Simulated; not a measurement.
Single-point calculation of Sn$_{8}$HO$_{16}$ (part 1 of 2)

- system: Sn$_{8}$HO$_{16}$ (defect cell, 25 atoms in the cell)
- method: DFT, PBE, plane waves, PAW, spin-polarised

The structure derives from a Materials Project entry.

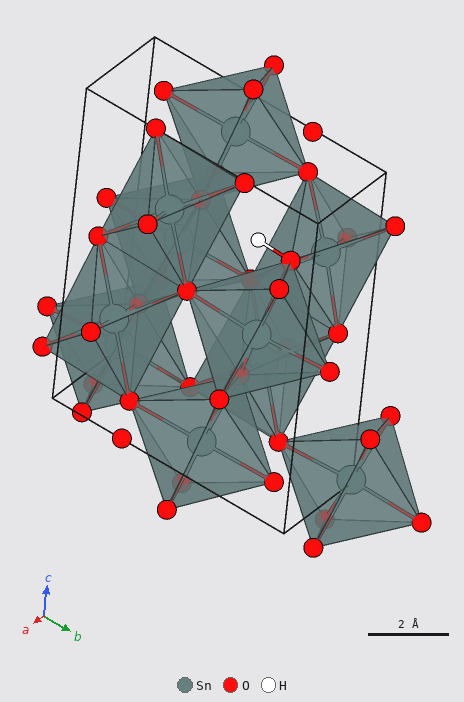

**Figure 1.** The structure (polyhedral view of the cell of the calculation, seen at an oblique angle; polyhedra are completed across the faces of the cell). An atom can appear more than once, as a periodic image.

**Key numbers**

- outcome: converged
- electrons treated: 209
- free energy: −57287.0571 eV
- Fermi energy: 11.897 eV
- gap on the k-point mesh: none (metallic)
- net moment of the cell: 0.00 μB
- integrated absolute moment: 0.00 μB
- largest force (length of the vector): 0.095 eV/Å
- hardware: 4 threads of Intel Xeon (Granite Rapids), 192 GiB of memory available, shared host
- wall time: 15 s (CPU time 53 s)
- peak memory: 1.3 GiB

**Remarks**

Settings chosen away from the usual ones: kpoints.mp_grid.grid set to [2, 2, 2] (from [3, 3, 3]); scf.mixing.algorithm set to broyden; scf.mixing.beta set to 0.3; scf.mixing.ndim set to 2; scf.occupations.width set to 0.2 (from 0.01). These settings are looser than, or depart from, a standard set-up, so the numbers are not reference values for this system. The program warns: some starting moments were not kept; the state was not tested for a lower one.

**Input file**
```yaml
crystal:
  lattice:
    - [4.827190347, -4.827190347, 0.0]
    - [-4.827190347, -4.827190347, 0.0]
    - [0.0, 4.827190347, -6.4763044993]
  atoms:
    - { symbol: Sn, position: [0.6314913703, 0.1216992576, 0.2490110509] }
    - { symbol: Sn, position: [0.3551867697, 0.8810593281, 0.7489616656] }
    - { symbol: Sn, position: [0.1314330264, 0.6216460289, 0.2489105869] }
    - { symbol: Sn, position: [0.8869354263, 0.362887511, 0.7489624634], spin: 0.2 }
    - { symbol: Sn, position: [0.2575379112, 0.2517127836, 0.5009646138] }
    - { symbol: Sn, position: [0.0145821319, 0.9995248373, 0.0106825397] }
    - { symbol: Sn, position: [0.752858404, 0.7378122829, 0.4872539444] }
    - { symbol: Sn, position: [0.5055332486, 0.4997134844, -0.003031329] }
    - { symbol: O, position: [0.3289990961, 0.1380687084, 0.25389911] }
    - { symbol: O, position: [0.0566725787, 0.8864062401, 0.7489649551] }
    - { symbol: O, position: [0.8240618779, 0.6331323154, 0.2440367509] }
    - { symbol: O, position: [0.5799904409, 0.4075805296, 0.7489670651] }
    - { symbol: O, position: [0.93745551, 0.1104030694, 0.2520945739] }
    - { symbol: O, position: [0.6720494705, 0.8225455072, 0.748972297], spin: 0.2 }
    - { symbol: O, position: [0.4343198709, 0.6072689146, 0.2458391647] }
    - { symbol: O, position: [0.1895050439, 0.3571091283, 0.748962884] }
    - { symbol: O, position: [0.767967015, 0.4395411547, 0.5003877112], spin: 0.2 }
    - { symbol: O, position: [0.5176583011, 0.1922032058, -0.0038566098] }
    - { symbol: O, position: [0.2704767153, 0.9450207028, 0.5017777156] }
    - { symbol: O, position: [0.0165338641, 0.6881142017, -0.0024639297], spin: 0.2 }
    - { symbol: O, position: [0.7387028136, 0.0476948653, 0.499970936] }
    - { symbol: O, position: [0.4854653755, 0.8058808755, -0.0033715337] }
    - { symbol: O, position: [0.2378028203, 0.55821573, 0.5012969907] }
    - { symbol: O, position: [-0.012317691, 0.2966799927, -0.0020510412] }
    - { symbol: H, position: [0.6533762507, 0.6767650812, 0.7489781425], spin: 0.2 }
  host:
    lattice:
      - [4.827190347, 0.0, 0.0]
      - [0.0, 4.827190347, 0.0]
      - [0.0, 0.0, 3.2381522497]
    atoms:
      - { symbol: Sn, position: [0.5, 0.5, 0.5] }
      - { symbol: Sn, position: [0.0, 0.0, 0.0] }
      - { symbol: O, position: [0.1934234766, 0.8065765234, 0.5] }
      - { symbol: O, position: [0.8065765234, 0.1934234766, 0.5] }
      - { symbol: O, position: [0.3065765234, 0.3065765234, 0.0] }
      - { symbol: O, position: [0.6934234766, 0.6934234766, 0.0] }
basis:
  ecutwfc: 420
  xc_grid: 2
kpoints:
  mp_grid: { grid: [2, 2, 2], shift: [0.0, 0.0, 0.0] }
hamiltonian:
  xc: pbe
scf:
  occupations: { method: gaussian, width: 0.2 }
  mixing: { algorithm: broyden, beta: 0.3, ndim: 2 }
output:
  forces: true
  eigenvalues: true
magnetization:
  spin_polarized: true
```

Launched with:
```bash
dft run input.yaml --threads 4 --pin off --max-ram 10240MiB --backend cpu --events-out ev --progress --plain --runs-dir out
```

**Output**
```
Engine: dft, x86_64-unknown-linux-gnu
Pseudopotentials: kind: paw
Pseudopotential: Sn, paw, valence charge 14, recommended cutoff 420 eV (normal), Sn.paw
Pseudopotential: O, paw, valence charge 6, recommended cutoff 420 eV (normal), O.paw
Pseudopotential: H, paw, valence charge 1, recommended cutoff 420 eV (normal), H.paw
Functional definition: PBE
  parameter kappa = 0.804
  parameter beta = 0.06672455060314922
  exchange = pbe_x(kappa = kappa, mu = beta*pi^2/3)
  correlation = pbe_c(beta = beta)
Crystal: 25 atoms, lattice volume = 301.819 Å³
Basis set: ecut = 420 eV, 5921 PW (Γ), exchange–correlation on 96×96×108 points (8 copies of the dense FFT grid, shifted against one another)
Bands: 130, of which v1, the nominal top of the filled ones, is band 105 counted from 1 (104 counted from 0)
Symmetry: 1 space group operations
Space group: P1 (ITA 1), of the structure as read, at distance tolerance 6.7e-5 Å
Magnetic group: BNS 1.1 (UNI 1), of the structure as read, at distance tolerance 6.7e-5 Å
k-points: 8
Non-local potential: Sn, projectors of the file, l = 0: 2, l = 1: 2, l = 2: 2, l = 3: 2
Non-local potential: O, projectors of the file, l = 0: 2, l = 1: 2, l = 2: 1
Non-local potential: H, projectors of the file, l = 0: 2, l = 1: 1
PAW form: soft (Blöchl's): semilocal exchange-correlation on the pseudo side does not see the compensation charge
PAW one-centre angular grid: Sn, 590 points (default); XC on 64 Gauss nodes
PAW one-centre angular grid: O, 110 points (default); XC on 64 Gauss nodes
PAW one-centre angular grid: H, 110 points (default); XC on 64 Gauss nodes
Initial density: superposition of atomic densities (chi_scale 0.1, normalization cell, long waves kept (reshape's long-wave potential 0.03 eV rms))
Starting moments: Σ|m| = 1 μB on 5 of 25 sites
Initial wavefunctions: pseudopotential atomic-orbital guess
Functional: x = pbe(κ = 0.804, μ = 0.2195149727645171), c = pbe(β = 0.06672455060314922)
SCF iter   1: F=—  HF=-57291.073120 eV  |F-HF|=—  |Δ(HF+E_count)|=         —  Δρ=4.37e-2 (↑4.06e-2 ↓4.37e-2)  dr2=1.56e1  dr2_m=1.30e-1  M=0.110 μB ∫|m|=0.178 μB  β_m=0.30  ethr=3.10e-3  ⟨swp⟩=5.6  Hψ=8484  notcnv=0  defer=53
preconditioner: auto → Kerker (q_TF=auto, 2.566 Å⁻¹)  [metal: Δε(μ)=0.039 eV  Ē_g=19.921 eV  σ=0.200 eV  W_gap=0.11  n_scr=84 (ndim 2)  ℏωp=30.9 eV  f_vac=0.001  D(μ)=5.77/eV (n_scr^D=34)]
spin=Collinear: Kerker preconditioning applied to the charge; magnetization (m = ρ↑ − ρ↓) channel mixes plain (no charge-response kernel on spin).
SCF iter   2: F=—  HF=-57288.720316 eV  |F-HF|=—  |Δ(HF+E_count)|=    2.35e0  Δρ=2.99e-2 (↑2.80e-2 ↓2.99e-2)  dr2=7.02e0  dr2_m=6.92e-2  M=0.083 μB ∫|m|=0.139 μB  β_m=0.30  ethr=3.10e-3  ⟨swp⟩=2.0  Hψ=2506  notcnv=0  defer=284  κ⁻¹=1.0e0(r=1)
SCF iter   3: F=—  HF=-57287.168651 eV  |F-HF|=—  |Δ(HF+E_count)|=    1.55e0  Δρ=1.33e-2 (↑1.33e-2 ↓1.31e-2)  dr2=1.09e0  dr2_m=3.73e-2  M=0.062 μB ∫|m|=0.109 μB  β_m=0.30  ethr=3.10e-3  ⟨swp⟩=3.0  Hψ=3592  notcnv=0  defer=284  κ⁻¹=7.2e-3(r=2)
SCF iter   4: F=—  HF=-57287.038322 eV  |F-HF|=—  |Δ(HF+E_count)|=   1.30e-1  Δρ=4.82e-3 (↑4.32e-3 ↓4.82e-3)  dr2=1.98e-1  dr2_m=2.01e-2  M=0.048 μB ∫|m|=0.086 μB  β_m=0.30  ethr=5.21e-4  ⟨swp⟩=3.0  Hψ=4190  notcnv=0  defer=284  κ⁻¹=2.1e-1(r=2)
SCF iter   5: F=—  HF=-57287.025710 eV  |F-HF|=—  |Δ(HF+E_count)|=   1.26e-2  Δρ=3.44e-3 (↑3.44e-3 ↓3.25e-3)  dr2=9.06e-2  dr2_m=1.11e-2  M=0.037 μB ∫|m|=0.068 μB  β_m=0.30  ethr=9.49e-5  ⟨swp⟩=2.0  Hψ=2393  notcnv=0  defer=284  κ⁻¹=6.1e-2(r=2)
SCF iter   6: F=—  HF=-57287.041585 eV  |F-HF|=—  |Δ(HF+E_count)|=   1.59e-2  Δρ=2.79e-3 (↑2.79e-3 ↓2.62e-3)  dr2=5.86e-2  dr2_m=6.09e-3  M=0.028 μB ∫|m|=0.054 μB  β_m=0.30  ethr=4.33e-5  ⟨swp⟩=1.0  Hψ=1796  notcnv=0  defer=284  κ⁻¹=4.8e-2(r=2)
SCF iter   7: F=—  HF=-57287.055682 eV  |F-HF|=—  |Δ(HF+E_count)|=   1.41e-2  Δρ=1.72e-3 (↑1.68e-3 ↓1.72e-3)  dr2=1.32e-2  dr2_m=3.45e-3  M=0.022 μB ∫|m|=0.042 μB  β_m=0.35  ethr=2.81e-5  ⟨swp⟩=2.0  Hψ=2694  notcnv=0  defer=284
Mixer restart at iter 7: flushing history
spin-set hold released at iteration 7 (site moments contracting): the magnetisation degrees of freedom join the quasi-Newton model from the next iteration; the mixer history was flushed
SCF iter   8: F=—  HF=-57287.056070 eV  |F-HF|=—  |Δ(HF+E_count)|=   3.88e-4  Δρ=1.27e-3 (↑1.25e-3 ↓1.27e-3)  dr2=8.99e-3  dr2_m=1.73e-3  M=0.016 μB ∫|m|=0.032 μB  β_m=0.32  ethr=6.30e-6  ⟨swp⟩=1.0  Hψ=1912  notcnv=0  defer=284  κ⁻¹=1.0e0(r=1)
SCF iter   9: F=—  HF=-57287.057174 eV  |F-HF|=—  |Δ(HF+E_count)|=   1.10e-3  Δρ=3.31e-4 (↑2.86e-4 ↓3.31e-4)  dr2=1.57e-3  dr2_m=1.27e-4  M=-0.002 μB ∫|m|=0.003 μB  β_m=0.33  ethr=4.30e-6  ⟨swp⟩=2.0  Hψ=2752  notcnv=0  defer=284  κ⁻¹=1.5e-3(r=2)
SCF iter  10: F=—  HF=-57287.057244 eV  |F-HF|=—  |Δ(HF+E_count)|=   7.05e-5  Δρ=1.61e-4 (↑1.61e-4 ↓1.51e-4)  dr2=7.24e-4  dr2_m=1.68e-5  M=-0.001 μB ∫|m|=0.002 μB  β_m=0.38  ethr=7.51e-7  ⟨swp⟩=2.3  Hψ=3066  notcnv=0  defer=284  κ⁻¹=6.0e-2(r=2)
SCF iter  11: F=—  HF=-57287.057253 eV  |F-HF|=—  |Δ(HF+E_count)|=   8.36e-6  Δρ=1.24e-4 (↑1.24e-4 ↓1.19e-4)  dr2=4.18e-4  dr2_m=4.35e-6  M=-0.001 μB ∫|m|=0.002 μB  β_m=0.30  ethr=3.46e-7  ⟨swp⟩=1.2  Hψ=1799  notcnv=0  defer=284  κ⁻¹=6.2e-2(r=2)
SCF iter  12: F=—  HF=-57287.057175 eV  |F-HF|=—  |Δ(HF+E_count)|=   7.72e-5  Δρ=1.04e-4 (↑9.06e-5 ↓1.04e-4)  dr2=8.19e-5  dr2_m=6.47e-6  M=-0.000 μB ∫|m|=0.003 μB  β_m=0.30  ethr=2.00e-7  ⟨swp⟩=2.0  Hψ=2746  notcnv=0  defer=284  κ⁻¹=4.5e-2(r=2)
SCF iter  13: F=—  HF=-57287.057090 eV  |F-HF|=—  |Δ(HF+E_count)|=   8.49e-5  Δρ=6.87e-5 (↑5.96e-5 ↓6.87e-5)  dr2=3.37e-5  dr2_m=1.38e-6  M=-0.000 μB ∫|m|=0.002 μB  β_m=0.35  ethr=3.92e-8  ⟨swp⟩=2.2  Hψ=3693  notcnv=0  defer=284  κ⁻¹=7.9e-2(r=2)
SCF iter  14: F=—  HF=-57287.057103 eV  |F-HF|=—  |Δ(HF+E_count)|=   1.29e-5  Δρ=4.23e-5 (↑3.55e-5 ↓4.23e-5)  dr2=1.37e-5  dr2_m=6.49e-7  M=-0.000 μB ∫|m|=0.001 μB  β_m=0.31  ethr=1.61e-8  ⟨swp⟩=2.1  Hψ=2345  notcnv=0  defer=284  κ⁻¹=8.2e-2(r=2)
SCF iter  15: F=—  HF=-57287.057105 eV  |F-HF|=—  |Δ(HF+E_count)|=   2.17e-6  Δρ=1.85e-5 (↑1.60e-5 ↓1.85e-5)  dr2=3.51e-6  dr2_m=5.11e-7  M=-0.000 μB ∫|m|=0.000 μB  β_m=0.30  ethr=6.56e-9  ⟨swp⟩=2.0  Hψ=2575  notcnv=0  defer=284  κ⁻¹=1.3e-1(r=2)
SCF iter  16: F=—  HF=-57287.057105 eV  |F-HF|=—  |Δ(HF+E_count)|=   7.95e-9  Δρ=1.27e-5 (↑1.13e-5 ↓1.27e-5)  dr2=2.36e-6  dr2_m=1.89e-7  M=0.000 μB ∫|m|=0.000 μB  β_m=1.20  ethr=1.68e-9  ⟨swp⟩=1.6  Hψ=2604  notcnv=0  defer=284  κ⁻¹=3.8e-2(r=2)
SCF iter  17: F=—  HF=-57287.057106 eV  |F-HF|=—  |Δ(HF+E_count)|=   3.34e-7  Δρ=6.89e-6 (↑6.85e-6 ↓6.89e-6)  dr2=1.36e-6  dr2_m=6.00e-10  M=0.000 μB ∫|m|=0.000 μB  β_m=0.30  ethr=1.13e-9  ⟨swp⟩=2.4  Hψ=3485  notcnv=0  defer=284  κ⁻¹=9.0e-2(r=2)
SCF iter  18: F=—  HF=-57287.057106 eV  |F-HF|=—  |Δ(HF+E_count)|=   9.92e-9  Δρ=5.41e-6 (↑5.34e-6 ↓5.41e-6)  dr2=7.79e-7  dr2_m=3.70e-8  M=-0.000 μB ∫|m|=0.000 μB  β_m=0.30  ethr=6.52e-10  ⟨swp⟩=1.2  Hψ=1800  notcnv=0  defer=284  κ⁻¹=1.6e-1(r=2)
SCF iter  19: F=—  HF=-57287.057106 eV  |F-HF|=—  |Δ(HF+E_count)|=   1.19e-7  Δρ=6.55e-6 (↑5.62e-6 ↓6.55e-6)  dr2=3.45e-7  dr2_m=6.84e-8  M=-0.000 μB ∫|m|=0.000 μB  β_m=1.20  ethr=3.73e-10  ⟨swp⟩=2.5  Hψ=3014  notcnv=0  defer=284  κ⁻¹=7.5e-2(r=2)
SCF iter  20: F=—  HF=-57287.057106 eV  |F-HF|=—  |Δ(HF+E_count)|=   6.20e-8  Δρ=3.48e-6 (↑3.37e-6 ↓3.48e-6)  dr2=1.74e-7  dr2_m=1.77e-9  M=-0.000 μB ∫|m|=0.000 μB  β_m=0.33  ethr=1.65e-10  ⟨swp⟩=2.2  Hψ=2981  notcnv=0  defer=284  κ⁻¹=4.0e-1(r=2)
SCF iter  21: F=—  HF=-57287.057106 eV  |F-HF|=—  |Δ(HF+E_count)|=   1.10e-8  Δρ=3.12e-6 (↑3.06e-6 ↓3.12e-6)  dr2=1.07e-7  dr2_m=1.89e-9  M=-0.000 μB ∫|m|=0.000 μB  β_m=0.33  ethr=4.78e-11  ⟨swp⟩=12.2  Hψ=9001  notcnv=0  κ⁻¹=4.8e-2(r=2)
SCF iter  22: F=—  HF=-57287.057106 eV  |F-HF|=—  |Δ(HF+E_count)|=   1.61e-8  Δρ=1.67e-6 (↑1.65e-6 ↓1.67e-6)  dr2=1.70e-8  dr2_m=5.38e-10  M=-0.000 μB ∫|m|=0.000 μB  β_m=0.30  ethr=4.78e-11  ⟨swp⟩=4.0  Hψ=5965  notcnv=0  κ⁻¹=3.2e-2(r=2)
SCF iter  23: F=—  HF=-57287.057106 eV  |F-HF|=—  |Δ(HF+E_count)|=   1.37e-8  Δρ=1.20e-6 (↑1.05e-6 ↓1.20e-6)  dr2=7.66e-9  dr2_m=7.91e-10  M=-0.000 μB ∫|m|=0.000 μB  β_m=0.30  ethr=8.14e-12  ⟨swp⟩=2.0  Hψ=3830  notcnv=0  κ⁻¹=3.6e-2(r=2)
SCF iter  24: F=—  HF=-57287.057106 eV  |F-HF|=—  |Δ(HF+E_count)|=   5.60e-9  Δρ=8.51e-7 (↑7.49e-7 ↓8.51e-7)  dr2=2.01e-9  dr2_m=1.33e-9  M=-0.000 μB ∫|m|=0.000 μB  β_m=0.30  ethr=3.67e-12  ⟨swp⟩=2.0  Hψ=3822  notcnv=0  κ⁻¹=7.4e-2(r=2)
SCF iter  25: F=—  HF=-57287.057106 eV  |F-HF|=—  |Δ(HF+E_count)|=   1.86e-9  Δρ=4.21e-7 (↑4.21e-7 ↓3.94e-7)  dr2=9.67e-10  dr2_m=3.74e-10  M=-0.000 μB ∫|m|=0.000 μB  β_m=0.30  ethr=1.00e-12  ⟨swp⟩=2.0  Hψ=3826  notcnv=0  κ⁻¹=2.6e-1(r=2)
SCF iter  26: F=-57287.057106 eV  HF=-57287.057106 eV  |F-HF|=1.46e-10  |Δ(HF+E_count)|=  2.91e-10  Δρ=2.62e-7 (↑2.62e-7 ↓2.52e-7)  dr2=8.39e-10  dr2_m=1.22e-10  M=-0.000 μB ∫|m|=0.000 μB  ethr=1.00e-12  ⟨swp⟩=1.5  Hψ=2475  notcnv=0
SCF 1 converged in 26 iterations: F = -57287.057106 eV  dr2 = 8.39e-10
  greatest PAW one-centre occupation: 0.996 electrons in one spin orbital (limit 2), on the Sn atom at site 5 (counted from 0), in its partial waves of l = 2
```

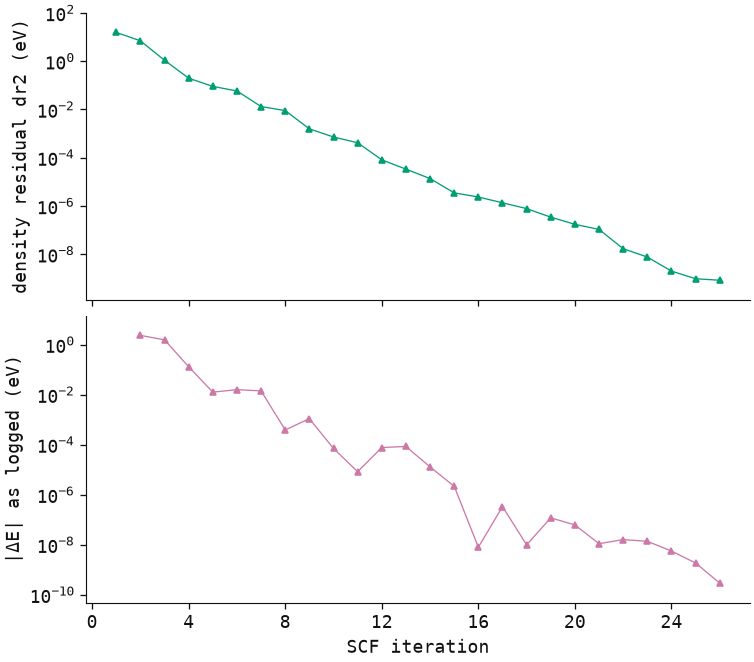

**Figure 2.** Convergence of the self-consistent field: density residual dr2 and size of the energy change against the SCF iteration. The residual falls at every step.
